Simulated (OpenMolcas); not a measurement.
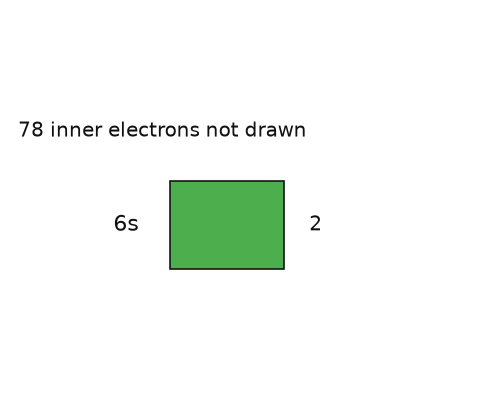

The outer shells of the leading configuration of the lowest level: a box for each of the 2l + 1 orbitals, shaded by the share of the shell that is filled, with the electron count at the right.

# Hg: multiconfigurational calculation (part 1 of 2)

System: Hg.
Method: state-averaged RASSCF, active space 2 electrons in the shells 6s 6p 6d; RAS3 6d with at most 2 electrons, basis ANO-RCC, DKH2 scalar Hamiltonian, spin-orbit coupling by RASSI with atomic mean-field integrals (OpenMolcas).

### The input
```
&GATEWAY
Coord
1

Hg 0.0 0.0 0.0
Basis=ANO-RCC
Group=XYZ
NoMove
AngMom=0.0 0.0 0.0
AMFI
&SEWARD
&RASSCF
FileOrb=start.orb
Symmetry=1
Spin=3
nActEl=2 0 0
Inactive=20 19
Ras2=1 3
CIRoot=3 3 1
SDav=3
CIMx=300
Iter=120 100
PrWF=0.3
OrbListing=Nothing
MaxOrb=0
Atom
>>> COPY $Project.JobIph JOBPRE
&RASSCF
FileOrb=start.orb
Symmetry=1
Spin=3
nActEl=2 0 2
Inactive=20 19
Ras2=1 3
Ras3=5 0
CIRoot=3 3 1
SDav=18
CIMx=300
Iter=120 100
PrWF=0.3
OrbListing=Nothing
MaxOrb=0
Thrs=2.0e-7 1.0e-1 5.0e-4
Atom
>>> COPY $Project.JobIph JOB001
&RASSCF
FileOrb=start.orb
Symmetry=1
Spin=1
nActEl=2 0 2
Inactive=20 19
Ras2=1 3
Ras3=5 0
CIRoot=6 6 1
SDav=27
CIMx=300
Iter=120 100
PrWF=0.3
OrbListing=Nothing
MaxOrb=0
Thrs=2.0e-7 1.0e-1 5.0e-4
Atom
>>> COPY $Project.JobIph JOB002
&RASSCF
FileOrb=start.orb
Symmetry=2
Spin=3
nActEl=2 0 2
Inactive=20 19
Ras2=1 3
Ras3=5 0
CIRoot=3 3 1
SDav=18
CIMx=300
Iter=120 100
PrWF=0.3
OrbListing=Nothing
MaxOrb=0
Thrs=2.0e-7 1.0e-1 5.0e-4
Atom
>>> COPY $Project.JobIph JOB003
&RASSCF
FileOrb=start.orb
Symmetry=2
Spin=1
nActEl=2 0 2
Inactive=20 19
Ras2=1 3
Ras3=5 0
CIRoot=3 3 1
SDav=18
CIMx=300
Iter=120 100
PrWF=0.3
OrbListing=Nothing
MaxOrb=0
Thrs=2.0e-7 1.0e-1 5.0e-4
Atom
>>> COPY $Project.JobIph JOB004
&RASSI
NrOfJobIphs=4 3 6 3 3
1 2 3
1 2 3 4 5 6
1 2 3
1 2 3
IphNames
JOB001
JOB002
JOB003
JOB004
EJob
SpinOrbit
DIPRint=1.0
SOCoupling=1000.0
Subsets=2
MEES
Property=10
'ANGMOM' 1 'ANGMOM' 2 'ANGMOM' 3 'MLTPL  1' 1 'MLTPL  1' 2 'MLTPL  1' 3
'AMFI' 1 'AMFI' 2 'AMFI' 3 'MLTPL  2' 6
SOProperty=3
'ANGMOM' 1 'ANGMOM' 2 'ANGMOM' 3
```

The file start.orb holds starting orbitals from an earlier step. A driver script formed the levels outside the program, from RASSI's spin-orbit matrix and the active-space energies, averaged over the components of each term or state.

Hardware: 1 thread of Intel Xeon (Granite Rapids), 192 GiB of memory available, shared host.

Launched with:
```bash
OMP_NUM_THREADS=1 MOLCAS_MEM=2252 MOLCAS_PROJECT=a pymolcas a.inp > a.log  # once for each step of the input, in one work folder
```

### Output (extracts)
```
--- SEWARD ---
Basis set label: HG.ANO-RCC.........

      Electronic valence basis set:
      ------------------
      Associated Effective Charge  80.000000 au
      Associated Actual Charge     80.000000 au
      Nuclear Model: Point charge

      Shell  nPrim  nBasis  Cartesian Spherical Contaminant
         s      25      10        X
         p      22      10        X
         d      16       9                 X
         f      12       6                 X
         g       4       4                 X
         h       2       2                 X
                  Relativistic Douglas-Kroll-Hess integrals:
                    - DKH order of Hamiltonian: 2
                    - DKH order of Properties : 0
                  Atomic mean-field integrals
--- RASSCF ---
Wave function specifications:
      -----------------------------

      Number of closed shell electrons          78
      Number of electrons in active shells       2
      Max number of holes in RAS1 space          0
      Max nr of electrons in RAS3 space          2
      Number of inactive orbitals               39
      Number of active orbitals                  9
      Number of secondary orbitals             137
      Spin quantum number                      1.0
      State symmetry                             1
Orbital specifications:
      -----------------------

      Symmetry species                           1   2
                                                ag  au
      Frozen orbitals                            0   0
      Inactive orbitals                         20  19
      Active orbitals                            6   3
      RAS1 orbitals                              0   0
      RAS2 orbitals                              1   3
      RAS3 orbitals                              5   0
      Secondary orbitals                        65  72
      Deleted orbitals                           0   0
      Number of basis functions                 91  94
      Number of CSFs                            18
      Number of root(s) required                 3
      Iter CI   SX   CI       RASSCF       Energy    max ROT     max BLB   max BLB  Level Ln srch  Step   QN
          iter iter root      energy       change     param      element    value   shift minimum  type update
 Nr of preliminary CI iterations:   1
 ###############################################################################
 ###############################################################################
 ###                                                                         ###
 ###                                                                         ###
 ###    WARNING: Problems in orbital optimization.                           ###
 ###                                                                         ###
 ###                                                                         ###
 ###############################################################################
 ###############################################################################
  Warning: In symmetry  1, orbital p=  21 has diagonal density matrix element D(p,p) close to zero. D(p,p)=  1.003636E-12
      Total energies have been shifted. Add               -19000.00 au
        ...
 ###############################################################################
 ###############################################################################
  Warning: In symmetry  1, orbital p=  21 has diagonal density matrix element D(p,p) close to zero. D(p,p)=  7.376415E-12
        4   1    3    0  -603.43448574   -9.39E-10   1.15E-04   19  51 1 -2.11E-05   0.00   0.00    SX    NO
      Convergence after  4 iterations
        5   1    3    0  -603.43448574   -4.98E-10   1.15E-04   19  51 1  2.31E-05   0.00   0.00    SX    NO
      Natural orbitals and occupation numbers for root  1
      sym 1:   0.000000   0.001872   0.007486   0.007486   0.001872   0.000000
      sym 2:  -0.000000   0.990642   0.990642
      Natural orbitals and occupation numbers for root  2
      sym 1:  -0.000000   0.001872  -0.000000   0.001872   0.007486   0.007486
      sym 2:   0.990642   0.000000   0.990642
      Natural orbitals and occupation numbers for root  3
      sym 1:  -0.000000   0.007486  -0.000000   0.001872   0.001872   0.007486
      sym 2:   0.990642   0.990642   0.000000
::    RASSCF root number  1 Total energy: -19603.43448574
::    RASSCF root number  2 Total energy: -19603.43448574
::    RASSCF root number  3 Total energy: -19603.43448574
--- RASSCF ---
Wave function specifications:
      -----------------------------

      Number of closed shell electrons          78
      Number of electrons in active shells       2
      Max number of holes in RAS1 space          0
      Max nr of electrons in RAS3 space          2
      Number of inactive orbitals               39
      Number of active orbitals                  9
      Number of secondary orbitals             137
      Spin quantum number                      0.0
      State symmetry                             1
Orbital specifications:
      -----------------------

      Symmetry species                           1   2
                                                ag  au
      Frozen orbitals                            0   0
      Inactive orbitals                         20  19
      Active orbitals                            6   3
      RAS1 orbitals                              0   0
      RAS2 orbitals                              1   3
      RAS3 orbitals                              5   0
      Secondary orbitals                        65  72
      Deleted orbitals                           0   0
      Number of basis functions                 91  94
      Number of CSFs                            27
      Number of root(s) required                 6
      Iter CI   SX   CI       RASSCF       Energy    max ROT     max BLB   max BLB  Level Ln srch  Step   QN
          iter iter root      energy       change     param      element    value   shift minimum  type update
 Nr of preliminary CI iterations:   1
      Total energies have been shifted. Add               -19000.00 au
        1   1   30    0  -603.52812190    0.00E+00   4.43E-01*  19  23 2  2.03E-02*  0.00   0.00    SX    NO
        2   1   28    0  -603.56225045   -3.41E-02*  9.29E-02   21  27 1  4.29E-02*  0.00   0.00    SX    NO
        3   1   28    0  -603.56981671   -7.57E-03*  2.19E-02   19  31 1  2.44E-02*  0.00   0.00    SX    NO
        4   1   28    0  -603.57049280   -6.76E-04*  1.35E-02   19  31 1 -2.12E-02*  0.00   0.00    SX    NO
        5   1   28    0  -603.57067292   -1.80E-04*  6.07E-03   19  31 1  1.85E-02*  0.00   0.54    LS   YES
        6   1   26    0  -603.57121613   -5.43E-04*  3.66E-03   11  32 1 -1.83E-03*  0.00   1.03    QN   YES
        7   1   25    0  -603.57122868   -1.26E-05*  1.98E-03    9  35 2  3.68E-04   0.00   1.18    QN   YES
        8   1   21    0  -603.57122999   -1.31E-06*  1.02E-04   18  34 1 -8.73E-05   0.00   0.91    QN   YES
        9   1   15    0  -603.57123002   -2.84E-08   1.30E-05   19  23 2 -7.85E-06   0.00   1.04    QN   YES
      Convergence after  9 iterations
       10   1   15    0  -603.57123002   -2.33E-10   1.30E-05   15  28 1 -7.78E-07   0.00   1.04    QN   YES
      Natural orbitals and occupation numbers for root  1
      sym 1:   1.929093   0.000000   0.000000   0.000000   0.000000   0.000000
      sym 2:   0.023635   0.023635   0.023635
      Natural orbitals and occupation numbers for root  2
      sym 1:   0.896387   0.000016   0.896404   0.000000   0.000016   0.000000
      sym 2:   0.000000   0.103511   0.103666
      Natural orbitals and occupation numbers for root  3
      sym 1:   0.896400   0.000016   0.000000   0.896391   0.000016   0.000000
      sym 2:   0.000000   0.103547   0.103630
::    RASSCF root number  1 Total energy: -19603.81564014
::    RASSCF root number  2 Total energy: -19603.52234799
::    RASSCF root number  3 Total energy: -19603.52234799
::    RASSCF root number  4 Total energy: -19603.52234799
::    RASSCF root number  5 Total energy: -19603.52234799
::    RASSCF root number  6 Total energy: -19603.52234799
--- RASSCF ---
Wave function specifications:
      -----------------------------

      Number of closed shell electrons          78
      Number of electrons in active shells       2
      Max number of holes in RAS1 space          0
      Max nr of electrons in RAS3 space          2
      Number of inactive orbitals               39
      Number of active orbitals                  9
      Number of secondary orbitals             137
      Spin quantum number                      1.0
      State symmetry                             2
Orbital specifications:
      -----------------------

      Symmetry species                           1   2
                                                ag  au
      Frozen orbitals                            0   0
      Inactive orbitals                         20  19
      Active orbitals                            6   3
      RAS1 orbitals                              0   0
      RAS2 orbitals                              1   3
      RAS3 orbitals                              5   0
      Secondary orbitals                        65  72
      Deleted orbitals                           0   0
      Number of basis functions                 91  94
      Number of CSFs                            18
      Number of root(s) required                 3
      Iter CI   SX   CI       RASSCF       Energy    max ROT     max BLB   max BLB  Level Ln srch  Step   QN
          iter iter root      energy       change     param      element    value   shift minimum  type update
 Nr of preliminary CI iterations:   1
      Total energies have been shifted. Add               -19000.00 au
        1   1    9    0  -603.67164548    0.00E+00   1.09E-05   14  32 1  5.64E-06   0.00   0.00    SX    NO
        2   1    7    0  -603.67164548   -7.64E-11   2.54E-06   14  32 1 -2.92E-06   0.00   0.00    SX    NO
        3   1    4    0  -603.67164548   -2.55E-11   6.52E-07   14  32 1  2.46E-06   0.00   0.00    SX    NO
        4   1    4    0  -603.67164548    7.28E-12   5.72E-07   14  32 1 -2.25E-06   0.00   0.00    SX    NO
      Convergence after  4 iterations
        5   1    4    0  -603.67164548    3.64E-12   5.72E-07   14  32 1  1.90E-06   0.00   0.00    SX    NO
      Natural orbitals and occupation numbers for root  1
      sym 1:   0.996442  -0.000000   0.001779  -0.000000   0.001779  -0.000000
      sym 2:   0.001779   0.001779   0.996442
      Natural orbitals and occupation numbers for root  2
      sym 1:   0.996442   0.001779   0.001779  -0.000000  -0.000000  -0.000000
      sym 2:   0.001779   0.996442   0.001779
      Natural orbitals and occupation numbers for root  3
      sym 1:   0.996442   0.001779  -0.000000  -0.000000   0.001779  -0.000000
      sym 2:   0.996442   0.001779   0.001779
::    RASSCF root number  1 Total energy: -19603.67164549
::    RASSCF root number  2 Total energy: -19603.67164549
::    RASSCF root number  3 Total energy: -19603.67164548
```

(Continued in part 2.) Outcome of the run: converged.

Cost: the OpenMolcas run behind this took 2.2 min of wall time on one thread of Intel Xeon 6975P-C (Granite Rapids). The machine was shared with other jobs.
